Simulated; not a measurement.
# Collinear magnetic orders of EuNi5As3

Aim: find out whether EuNi5As3 carries moments, and which collinear order costs least.

Calculated with an electronic-structure code; PBEsol with U = 6 eV on Eu f; plane-wave spin-polarised DFT, collinear, default PAW files, self-consistent single point.

### 1. The structure

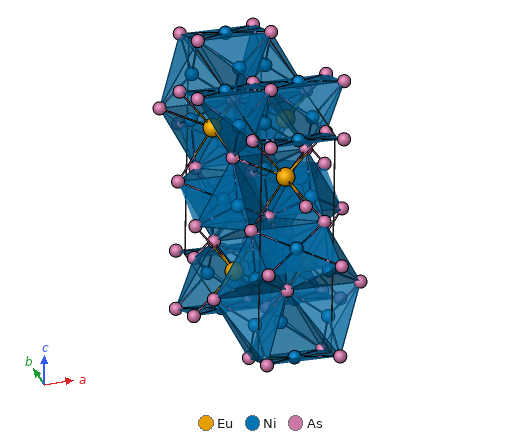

Start, viewed slightly off an axis; europium orange, nickel blue, arsenic pink. This picture shows the conventional cell, with its axes. Some periodic images of atoms are drawn too.

### 2. Order 1, typed as ferro ++++++++++++

A self-consistent run from these starting moments shows which magnetic state they lead to.

All moments start parallel, the simplest order.

input.yaml

```yaml
crystal:
  lattice:
    - [1.85679549, -6.0500077401, 0.0]
    - [1.85679549, 6.0500077401, 0.0]
    - [0.0, 0.0, 11.7534372902]
  atoms:
    - { symbol: Eu, position: [0.66325811, 0.33674189, 0.75], spin: 7.0 }
    - { symbol: Eu, position: [0.33674189, 0.66325811, 0.25], spin: 7.0 }
    - { symbol: Ni, position: [0.69345174, 0.30654826, 0.43347675], spin: 1.0 }
    - { symbol: Ni, position: [0.30654826, 0.69345174, 0.93347675], spin: 1.0 }
    - { symbol: Ni, position: [0.5, 0.5, 0.5], spin: 1.0 }
    - { symbol: Ni, position: [0.5, 0.5, 0.0], spin: 1.0 }
    - { symbol: Ni, position: [0.04895923, 0.95104077, 0.14445839], spin: 1.0 }
    - { symbol: Ni, position: [0.95104077, 0.04895923, 0.85554161], spin: 1.0 }
    - { symbol: Ni, position: [0.95104077, 0.04895923, 0.64445839], spin: 1.0 }
    - { symbol: Ni, position: [0.69345174, 0.30654826, 0.06652325], spin: 1.0 }
    - { symbol: Ni, position: [0.30654826, 0.69345174, 0.56652325], spin: 1.0 }
    - { symbol: Ni, position: [0.04895923, 0.95104077, 0.35554161], spin: 1.0 }
    - { symbol: As, position: [0.12108835, 0.87891165, 0.9571622] }
    - { symbol: As, position: [0.61502673, 0.38497327, 0.25] }
    - { symbol: As, position: [0.12108835, 0.87891165, 0.5428378] }
    - { symbol: As, position: [0.87891165, 0.12108835, 0.4571622] }
    - { symbol: As, position: [0.38497327, 0.61502673, 0.75] }
    - { symbol: As, position: [0.87891165, 0.12108835, 0.0428378] }
magnetization:
  spin_polarized: true
kpoints:
  mp_grid: { grid: [10, 10, 4] }
hamiltonian:
  xc: pbesol
  hubbard: { sites: [{ species: Eu, l: f, u_eff: 6.0 }] }
scf:
  occupations: { method: fermi_dirac, width: 0.1 }
  lower_state_search: "off"
checkpoint:
  write: ground.run
  compress: false
  write_wavefunctions: false
  write_every: 100000
```

Run with:

```sh
$ dft run input.yaml --threads 32 --pin off --max-ram 143360MiB --backend cuda --events-out ev --progress --plain --runs-dir out
```

Numbers of over 12 decimals in the logs are rounded to 6 here.

The log of the run:

```text
Eu: projections on atomic orbitals take those of the free atom [Kr 4d10] 4f7 5s2 5p6 5d0 6s2, of charge +0.00 (hamiltonian.pseudopotentials.projection_atoms); the dataset's partial waves leave at most 1.0e-3 of an orbital's norm unspanned inside its sphere
Ni: projections on atomic orbitals take those of the free atom [Ne] 3s2 3p6 3d8 4s2, of charge +0.00 (hamiltonian.pseudopotentials.projection_atoms); the dataset's partial waves leave at most 1.6e-6 of an orbital's norm unspanned inside its sphere
As: projections on atomic orbitals take those of the free atom [Ar] 3d10 4s2 4p3, of charge +0.00 (hamiltonian.pseudopotentials.projection_atoms); the dataset's partial waves leave at most 1.7e-6 of an orbital's norm unspanned inside its sphere
Engine: dft, aarch64-unknown-linux-gnu
Pseudopotentials: kind: paw
Pseudopotential: Eu, paw, valence charge 17, recommended cutoff 420 eV (normal), Eu.paw
Pseudopotential: Ni, paw, valence charge 18, recommended cutoff 420 eV (normal), Ni.paw
Pseudopotential: As, paw, valence charge 15, recommended cutoff 420 eV (normal), As.paw
Functional definition: PBEsol
  exchange = pbesol_x
  correlation = pbesol_c
device memory: the entry about to start is reckoned to put 28.5 GiB on a device that reports 182.5 GiB free
GPU FFT provider: cuFFT
GPU libraries: cuBLAS 13.8.1, cuFFT 12.4.0, cuSOLVER 12.3.2
GPU matrix products: emulated (plane waves: as basis.precision tells), large ones in fixed point in workspaces of 1.00 GiB
Crystal: 18 atoms, lattice volume = 264.067 Å³
Basis set: ecut = 420 eV, 5173 PW (Γ)
Bands: 197, of which v1, the nominal top of the filled ones, is band 152 counted from 1 (151 counted from 0)
Symmetry: 8 space group operations
Space group: Cmcm (ITA 63), of the structure as read, at distance tolerance 6.4e-5 Å
Magnetic group: BNS 63.457 (UNI 555), of the structure as read, at distance tolerance 6.4e-5 Å
k-points: 93 of 400
Non-local potential: Eu, projectors of the file, l = 0: 3, l = 1: 2, l = 2: 2, l = 3: 3
Non-local potential: Ni, projectors of the file, l = 0: 3, l = 1: 2, l = 2: 3, l = 3: 1
Non-local potential: As, projectors of the file, l = 0: 2, l = 1: 2, l = 2: 3, l = 3: 1
PAW form: soft (Blöchl's): semilocal exchange-correlation on the pseudo side does not see the compensation charge
PAW frozen core: Eu, regenerated for the run's functional, and the local potential with it (the file was generated under x = pbe(κ = 0.804, μ = 0.219515), c = pbe(β = 0.066725))
PAW frozen core: Ni, regenerated for the run's functional, and the local potential with it (the file was generated under x = pbe(κ = 0.804, μ = 0.219515), c = pbe(β = 0.066725))
PAW frozen core: As, regenerated for the run's functional, and the local potential with it (the file was generated under x = pbe(κ = 0.804, μ = 0.219515), c = pbe(β = 0.066725))
PAW one-centre angular grid: Eu, 590 points (default); XC on 64 Gauss nodes
PAW one-centre angular grid: Ni, 590 points (default); XC on 64 Gauss nodes
PAW one-centre angular grid: As, 590 points (default); XC on 64 Gauss nodes
Initial density: superposition of atomic densities (chi_scale 0.1, normalization cell)
Starting moments: Σ|m| = 24 μB on 12 of 18 sites
Initial wavefunctions: pseudopotential atomic-orbital guess
GPU buffer pool allocated for 162000 grid points (all kernels)
GPU transforms: local potential and band sums: pruned to the plane-wave sphere, on 45×45×80
Functional: x = pbesol(κ = 0.804, μ = 0.123457), c = pbesol(β = 0.046)
SCF iter   1: F=—  HF=-104265.408890 eV  |F-HF|=—  |Δ(HF+E_count)|=         —  Δρ=1.79e-1 (↑1.76e-1 ↓1.79e-1)  dr2=3.43e1  dr2_m=6.77e1  M=16.622 μB ∫|m|=17.046 μB  β_m=0.30  ethr=3.10e-3  ⟨swp⟩=5.5  Hψ=118151  notcnv=0  defer=811
preconditioner: auto → Kerker (q_TF=auto, 2.793 Å⁻¹)  [metal: Δε(μ)=0.003 eV  Ē_g=10.216 eV  σ=0.100 eV  W_gap=0.01  n_scr=98 (ndim 8)  ℏωp=28.9 eV  f_vac=0.000  D(μ)=8.02/eV (n_scr^D=56)]
spin=Collinear: Kerker preconditioning applied to the charge; magnetization (m = ρ↑ − ρ↓) channel mixes plain (no charge-response kernel on spin).
SCF iter   2: F=—  HF=-104265.190668 eV  |F-HF|=—  |Δ(HF+E_count)|=   2.18e-1  Δρ=1.29e-1 (↑1.29e-1 ↓1.04e-1)  dr2=3.83e0  dr2_m=3.21e1  M=16.795 μB ∫|m|=17.265 μB  β_m=0.30  ethr=3.10e-3  ⟨swp⟩=3.0  Hψ=64058  notcnv=0  defer=5051
SCF iter   3: F=—  HF=-104265.969447 eV  |F-HF|=—  |Δ(HF+E_count)|=   7.79e-1  Δρ=8.54e-2 (↑8.54e-2 ↓8.10e-2)  dr2=3.68e0  dr2_m=1.62e1  M=16.160 μB ∫|m|=16.605 μB  β_m=0.30  ethr=1.26e-3  ⟨swp⟩=2.7  Hψ=66340  notcnv=0  defer=4920
SCF iter   4: F=—  HF=-104265.897151 eV  |F-HF|=—  |Δ(HF+E_count)|=   7.23e-2  Δρ=5.69e-2 (↑5.37e-2 ↓5.69e-2)  dr2=5.01e-1  dr2_m=7.32e0  M=15.922 μB ∫|m|=16.352 μB  β_m=0.30  ethr=1.21e-3  ⟨swp⟩=2.8  Hψ=54599  notcnv=0  defer=4920
SCF iter   5: F=—  HF=-104266.402351 eV  |F-HF|=—  |Δ(HF+E_count)|=   5.05e-1  Δρ=5.03e-2 (↑5.03e-2 ↓4.09e-2)  dr2=6.11e-1  dr2_m=4.93e0  M=15.790 μB ∫|m|=16.196 μB  β_m=0.30  ethr=1.65e-4  ⟨swp⟩=2.4  Hψ=65274  notcnv=0  defer=4963
SCF iter   6: F=—  HF=-104266.554951 eV  |F-HF|=—  |Δ(HF+E_count)|=   1.53e-1  Δρ=3.64e-2 (↑3.64e-2 ↓2.92e-2)  dr2=1.57e-1  dr2_m=2.60e0  M=15.509 μB ∫|m|=15.898 μB  β_m=0.30  ethr=1.65e-4  ⟨swp⟩=2.3  Hψ=51864  notcnv=0  defer=4963
SCF iter   7: F=—  HF=-104266.592550 eV  |F-HF|=—  |Δ(HF+E_count)|=   3.76e-2  Δρ=2.43e-2 (↑2.43e-2 ↓2.18e-2)  dr2=1.08e-1  dr2_m=1.26e0  M=15.262 μB ∫|m|=15.628 μB  β_m=0.30  ethr=5.18e-5  ⟨swp⟩=2.4  Hψ=61615  notcnv=0  defer=4963
SCF iter   8: F=—  HF=-104266.618739 eV  |F-HF|=—  |Δ(HF+E_count)|=   2.62e-2  Δρ=1.87e-2 (↑1.61e-2 ↓1.87e-2)  dr2=2.95e-2  dr2_m=7.28e-1  M=15.041 μB ∫|m|=15.388 μB  β_m=0.30  ethr=3.56e-5  ⟨swp⟩=2.3  Hψ=62412  notcnv=0  defer=4954
SCF iter   9: F=—  HF=-104266.654312 eV  |F-HF|=—  |Δ(HF+E_count)|=   3.56e-2  Δρ=1.47e-2 (↑1.28e-2 ↓1.47e-2)  dr2=1.74e-2  dr2_m=4.56e-1  M=14.901 μB ∫|m|=15.228 μB  β_m=0.30  ethr=9.71e-6  ⟨swp⟩=1.7  Hψ=42241  notcnv=0  defer=4954
Mixer restart at iter 9: flushing history
spin-set hold released at iteration 9 (site moments contracting): the magnetisation degrees of freedom join the quasi-Newton model from the next iteration; the mixer history was flushed
[...]
SCF iter  14: F=—  HF=-104266.733352 eV  |F-HF|=—  |Δ(HF+E_count)|=   5.03e-3  Δρ=1.35e-3 (↑1.13e-3 ↓1.35e-3)  dr2=1.07e-2  dr2_m=6.65e-4  M=14.155 μB ∫|m|=14.381 μB  β_m=0.49  ethr=2.68e-6  ⟨swp⟩=2.4  Hψ=63312  notcnv=0  defer=4961
SCF iter  15: F=—  HF=-104266.734723 eV  |F-HF|=—  |Δ(HF+E_count)|=   1.37e-3  Δρ=1.43e-3 (↑1.43e-3 ↓1.38e-3)  dr2=1.68e-2  dr2_m=9.96e-5  M=14.134 μB ∫|m|=14.368 μB  β_m=0.35  ethr=2.68e-6  ⟨swp⟩=2.0  Hψ=50296  notcnv=0  defer=4961
SCF iter  16: F=—  HF=-104266.735284 eV  |F-HF|=—  |Δ(HF+E_count)|=   5.61e-4  Δρ=6.52e-4 (↑6.52e-4 ↓5.02e-4)  dr2=2.58e-3  dr2_m=7.63e-5  M=14.127 μB ∫|m|=14.366 μB  β_m=0.39  ethr=2.68e-6  ⟨swp⟩=1.8  Hψ=36223  notcnv=0  defer=4961
SCF iter  17: F=—  HF=-104266.735710 eV  |F-HF|=—  |Δ(HF+E_count)|=   4.26e-4  Δρ=2.15e-4 (↑2.15e-4 ↓1.45e-4)  dr2=2.49e-4  dr2_m=9.74e-6  M=14.122 μB ∫|m|=14.365 μB  β_m=0.60  ethr=8.50e-7  ⟨swp⟩=1.4  Hψ=32376  notcnv=0  defer=4961
SCF iter  18: F=—  HF=-104266.729534 eV  |F-HF|=—  |Δ(HF+E_count)|=   6.18e-3  Δρ=6.43e-5 (↑5.23e-5 ↓6.43e-5)  dr2=2.15e-5  dr2_m=2.53e-6  M=14.120 μB ∫|m|=14.365 μB  β_m=0.80  ethr=8.20e-8  ⟨swp⟩=1.9  Hψ=45108  notcnv=0  defer=4961
SCF iter  19: F=—  HF=-104266.731250 eV  |F-HF|=—  |Δ(HF+E_count)|=   1.72e-3  Δρ=3.73e-5 (↑3.73e-5 ↓2.03e-5)  dr2=6.59e-6  dr2_m=4.13e-7  M=14.119 μB ∫|m|=14.365 μB  β_m=0.75  ethr=7.06e-9  ⟨swp⟩=2.0  Hψ=46414  notcnv=0  defer=4960
SCF iter  20: F=—  HF=-104266.731250 eV  |F-HF|=—  |Δ(HF+E_count)|=   5.15e-7  Δρ=2.07e-5 (↑1.32e-5 ↓2.07e-5)  dr2=2.35e-6  dr2_m=7.07e-8  M=14.119 μB ∫|m|=14.366 μB  β_m=0.67  ethr=2.17e-9  ⟨swp⟩=2.0  Hψ=54605  notcnv=0  defer=4958
SCF iter  21: F=—  HF=-104266.731250 eV  |F-HF|=—  |Δ(HF+E_count)|=   2.20e-8  Δρ=1.97e-5 (↑1.97e-5 ↓1.73e-5)  dr2=2.78e-6  dr2_m=3.25e-8  M=14.119 μB ∫|m|=14.366 μB  β_m=0.51  ethr=7.72e-10  ⟨swp⟩=2.1  Hψ=52321  notcnv=0  defer=4958
SCF iter  22: F=—  HF=-104266.731250 eV  |F-HF|=—  |Δ(HF+E_count)|=   1.53e-7  Δρ=7.60e-6 (↑6.55e-6 ↓7.60e-6)  dr2=3.35e-7  dr2_m=1.12e-8  M=14.119 μB ∫|m|=14.366 μB  β_m=0.56  ethr=7.72e-10  ⟨swp⟩=1.2  Hψ=32169  notcnv=0  defer=4958
SCF iter  23: F=-104266.731249 eV  HF=-104266.731250 eV  |F-HF|=4.71e-8  |Δ(HF+E_count)|=   3.22e-8  Δρ=2.82e-6 (↑2.68e-6 ↓2.82e-6)  dr2=5.17e-8  dr2_m=1.64e-9  M=14.119 μB ∫|m|=14.366 μB  ethr=3.29e-11  ⟨swp⟩=9.6  Hψ=180589  notcnv=0
SCF 1 converged in 23 iterations: F = -104266.731249 eV  dr2 = 5.17e-8
  greatest PAW one-centre occupation: 1.001 electrons in one spin orbital (limit 2), on the Ni atom at site 10 (counted from 0), in its partial waves of l = 1
SCF converged after 23 iterations
Magnetization: 14.1193 μB (159.0597 up, 144.9403 down)
Absolute magnetization: 14.3911 μB (∫|ρ↑−ρ↓|, with the PAW one-centre terms)
Spin contamination: 0.4774 ħ² per cell (⟨S²⟩ above its minimum at these occupations)
Per-site moments (μB) at R_I (Å): [(6.877207, 1.280521), (6.877207, 1.280521), (-0.00181823, 0.932774), (-0.00181823, 0.932774), (0.014901, 0.997527), (0.014901, 0.997527), (-0.00236682, 0.976830), (-0.00236682, 0.976830), (-0.00236682, 0.976830), (-0.00181823, 0.932774), (-0.00181823, 0.932774), (-0.00236682, 0.976830), (-0.00696181, 0.932774), (-0.00966387, 0.971865), (-0.00696181, 0.932774), (-0.00696181, 0.932774), (-0.00966387, 0.971865), (-0.00696181, 0.932774)]
Free energy (F): -104266.731249 eV
Harris-Foulkes:  -104266.731250 eV  (|F-HF|=4.71e-8)
Internal energy: -104266.395887 eV  (E = F + TS)
E sigma→0 (E₀):  -104266.563568 eV
Entropy (-TS):   -0.335363 eV (-18.631 meV/atom)
Fermi energy:    15.965501 eV
--- Per-component energies (eV) ---
  E_band       = -4056.459661
  E_kinetic    = 4187.804687
  E_local      = -54834.024270  (includes V_loc(G=0)·N_el)
  E_nonlocal   = 3365.188859
  E_hartree    = 24820.012670
  E_xc         = -1676.992858
  E_vxc        = -1985.261945  (∫ρ·V_xc dr)
  E_hubbard    = 0.399561  (on-site DFT+U / exact-exchange correction)
  E_vhub       = -40.991231  (the Hubbard potential's part of the band-sum identity)
  E_paw        = -39335.254989  (= ΣΔE_a)
  E_vpaw       = -4389.239452  (= ΣTr[D̂ρ^β])
  E_aug_tail   = 0.005007  (compensation charges beyond the density's cutoff)
  E_ewald      = -40802.479678
  E_core_change = 8.945123  (= ΣΔE_core)
  E_smearing   = -0.335363  (= −TS)
  E_closure    = -0.000000  (closes the sum)
  Σ components = -104266.731249   (vs F -104266.731249, Δ=0.00e0)
Occupation matrices written to <dir>
```

Run time: 11 s. Hardware: 1 × NVIDIA GB200 with 32 threads of Arm Neoverse V2, shared host; peak memory 2.8 GiB.

Site moment by atom:

```csv
atom,site moment (μB)
Eu1,6.88
Eu2,6.88
Ni3,0.00
Ni4,0.00
Ni5,0.01
Ni6,0.01
Ni7,0.00
Ni8,0.00
Ni9,0.00
Ni10,0.00
Ni11,0.00
Ni12,0.00
As13,-0.01
As14,-0.01
As15,-0.01
As16,-0.01
As17,-0.01
As18,-0.01
```

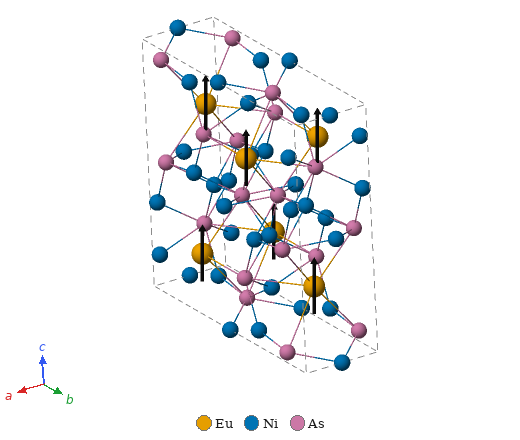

Site moment as arrows, the longest 6.88 μB. Up and down stand for the sign. Arrows give size and sign along the axis of quantisation, drawn up and down the page. Bonds to atoms that aren't drawn are left out. Some periodic images of atoms are drawn too.

The run ends ferromagnetic, with moments up to 6.88 μB; some typed moments fell under 0.15 μB.

### 3. Start 2: antiferro +−−+−+−−−+++

Now an order with opposed moments, at the same cutoff and smearing.

input.yaml: that of step 2 with these lines changed.

```diff
@@ -7,10 +7,10 @@
     - { symbol: Eu, position: [0.66325811, 0.33674189, 0.75], spin: 7.0 }
-    - { symbol: Eu, position: [0.33674189, 0.66325811, 0.25], spin: 7.0 }
-    - { symbol: Ni, position: [0.69345174, 0.30654826, 0.43347675], spin: 1.0 }
+    - { symbol: Eu, position: [0.33674189, 0.66325811, 0.25], spin: -7.0 }
+    - { symbol: Ni, position: [0.69345174, 0.30654826, 0.43347675], spin: -1.0 }
     - { symbol: Ni, position: [0.30654826, 0.69345174, 0.93347675], spin: 1.0 }
-    - { symbol: Ni, position: [0.5, 0.5, 0.5], spin: 1.0 }
+    - { symbol: Ni, position: [0.5, 0.5, 0.5], spin: -1.0 }
     - { symbol: Ni, position: [0.5, 0.5, 0.0], spin: 1.0 }
-    - { symbol: Ni, position: [0.04895923, 0.95104077, 0.14445839], spin: 1.0 }
-    - { symbol: Ni, position: [0.95104077, 0.04895923, 0.85554161], spin: 1.0 }
-    - { symbol: Ni, position: [0.95104077, 0.04895923, 0.64445839], spin: 1.0 }
+    - { symbol: Ni, position: [0.04895923, 0.95104077, 0.14445839], spin: -1.0 }
+    - { symbol: Ni, position: [0.95104077, 0.04895923, 0.85554161], spin: -1.0 }
+    - { symbol: Ni, position: [0.95104077, 0.04895923, 0.64445839], spin: -1.0 }
     - { symbol: Ni, position: [0.69345174, 0.30654826, 0.06652325], spin: 1.0 }
```

The log of the run:

```text
[...]
concurrent solve slots: 30 of 32 are kept, ahead of what memory takes: no pass of the eigensolver takes more rounds on 30
[...]
Crystal: 18 atoms, lattice volume = 264.067 Å³
Basis set: ecut = 420 eV, 5173 PW (Γ)
Bands: 197, of which v1, the nominal top of the filled ones, is band 152 counted from 1 (151 counted from 0)
Symmetry: 2 space group operations
[...]
k-points: 117 of 400 (time reversal used)
[...]
Starting moments: Σ|m| = 24 μB on 12 of 18 sites
Starting magnetic order: compensated ferrimagnet; no operation exchanges its spin sublattices
[...]
SCF iter   1: F=—  HF=-104265.550705 eV  |F-HF|=—  |Δ(HF+E_count)|=         —  Δρ=1.77e-1 (↑1.77e-1 ↓1.77e-1)  dr2=3.44e1  dr2_m=6.73e1  M=0.085 μB ∫|m|=17.162 μB  β_m=0.30  ethr=3.10e-3  ⟨swp⟩=4.9  Hψ=142002  notcnv=0  defer=3519
[...]
SCF iter   2: F=—  HF=-104265.232407 eV  |F-HF|=—  |Δ(HF+E_count)|=   3.18e-1  Δρ=1.17e-1 (↑1.17e-1 ↓1.17e-1)  dr2=3.87e0  dr2_m=3.22e1  M=0.104 μB ∫|m|=17.262 μB  β_m=0.30  ethr=3.10e-3  ⟨swp⟩=3.0  Hψ=84616  notcnv=0  defer=7316
[...]
SCF iter   9: F=—  HF=-104266.653782 eV  |F-HF|=—  |Δ(HF+E_count)|=   2.70e-2  Δρ=1.39e-2 (↑1.39e-2 ↓1.38e-2)  dr2=1.82e-2  dr2_m=4.58e-1  M=0.048 μB ∫|m|=15.121 μB  β_m=0.30  ethr=1.33e-5  ⟨swp⟩=2.1  Hψ=55622  notcnv=0  defer=6871
[...]
SCF iter  14: F=—  HF=-104266.734971 eV  |F-HF|=—  |Δ(HF+E_count)|=   3.59e-3  Δρ=1.92e-3 (↑1.92e-3 ↓1.54e-3)  dr2=2.08e-2  dr2_m=1.59e-3  M=0.008 μB ∫|m|=14.389 μB  β_m=0.47  ethr=2.30e-6  ⟨swp⟩=2.3  Hψ=74767  notcnv=0  defer=6896
[...]
SCF iter  26: F=—  HF=-104266.732072 eV  |F-HF|=—  |Δ(HF+E_count)|=   4.44e-9  Δρ=5.77e-6 (↑5.48e-6 ↓5.77e-6)  dr2=2.57e-7  dr2_m=1.05e-8  M=0.000 μB ∫|m|=14.366 μB  β_m=0.41  ethr=6.89e-11  ⟨swp⟩=2.0  Hψ=70842  notcnv=0
[...]
SCF iter  28: F=-104266.732072 eV  HF=-104266.732072 eV  |F-HF|=9.75e-9  |Δ(HF+E_count)|=   4.31e-8  Δρ=1.78e-6 (↑1.78e-6 ↓1.62e-6)  dr2=1.20e-8  dr2_m=4.24e-9  M=0.000 μB ∫|m|=14.366 μB  ethr=3.29e-11  ⟨swp⟩=2.0  Hψ=119294  notcnv=0
SCF 1 converged in 28 iterations: F = -104266.732072 eV  dr2 = 1.20e-8
[...]
SCF converged after 28 iterations
Magnetization: 0.0000 μB (152.0000 up, 152.0000 down)
Absolute magnetization: 14.3837 μB (∫|ρ↑−ρ↓|, with the PAW one-centre terms)
[...]
Per-site moments (μB) at R_I (Å): [(6.877317, 1.280521), (-6.877318, 1.280521), (0.0056867, 0.932774), (-0.0056861, 0.932774), (8.92547340267254e-6, 0.997527), (-7.617066624535053e-6, 0.997527), (0.00957749, 0.976830), (-0.00955772, 0.976830), (-0.00955819, 0.976830), (0.00567139, 0.932774), (-0.00568304, 0.932774), (0.00955381, 0.976830), (-0.00668038, 0.932774), (0.010394, 0.971865), (-0.0066797, 0.932774), (0.0066 [...]
Free energy (F): -104266.732072 eV
[...]
Internal energy: -104266.395754 eV  (E = F + TS)
E sigma→0 (E₀):  -104266.563913 eV
Entropy (-TS):   -0.336318 eV (-18.684 meV/atom)
Fermi energy:    15.965195 eV
[...]
Occupation matrices written to <dir>
```

Wall time 18 s (1 × NVIDIA GB200 with 32 threads); peak memory 3.2 GiB.

Site moment by atom:

| atom | site moment (μB) |
| --- | --- |
| Eu1 | 6.88 |
| Eu2 | -6.88 |
| Ni3 | 0.01 |
| Ni4 | -0.01 |
| Ni5 | 0.00 |
| Ni6 | 0.00 |
| Ni7 | 0.01 |
| Ni8 | -0.01 |
| Ni9 | -0.01 |
| Ni10 | 0.01 |
| Ni11 | -0.01 |
| Ni12 | 0.01 |
| As13 | -0.01 |
| As14 | 0.01 |
| As15 | -0.01 |
| As16 | 0.01 |
| As17 | -0.01 |
| As18 | 0.01 |

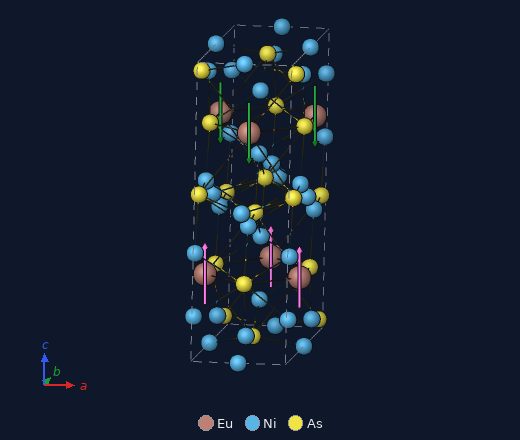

Site moment as arrows, the longest 6.88 μB. Up and down stand for the sign. Arrows give size and sign along the axis of quantisation, drawn up and down the page. The two directions have two colours. Bonds to atoms that aren't drawn are left out. Some periodic images of atoms are drawn too.

The run ends antiferromagnetic, with moments up to 6.88 μB; some typed moments fell under 0.15 μB.

[end of part 1 of 2]

[Logs and program files are shortened in this print: banners, set-up blocks, solver, clock and traceback lines can be left out without a mark of their own.]

[Logs are printed without paths, hosts, clocks, repeated set-up lines and the standing remarks that a program may print on its own settings, such as how far it seeks lower states.]

[Hosts, paths, dates, database ids (printed as entryN), source tags and the programs' standing remarks are cut or masked in the printed files.]

[Where a cell is said to come from a database of computed structures, the database is the Materials Project.]
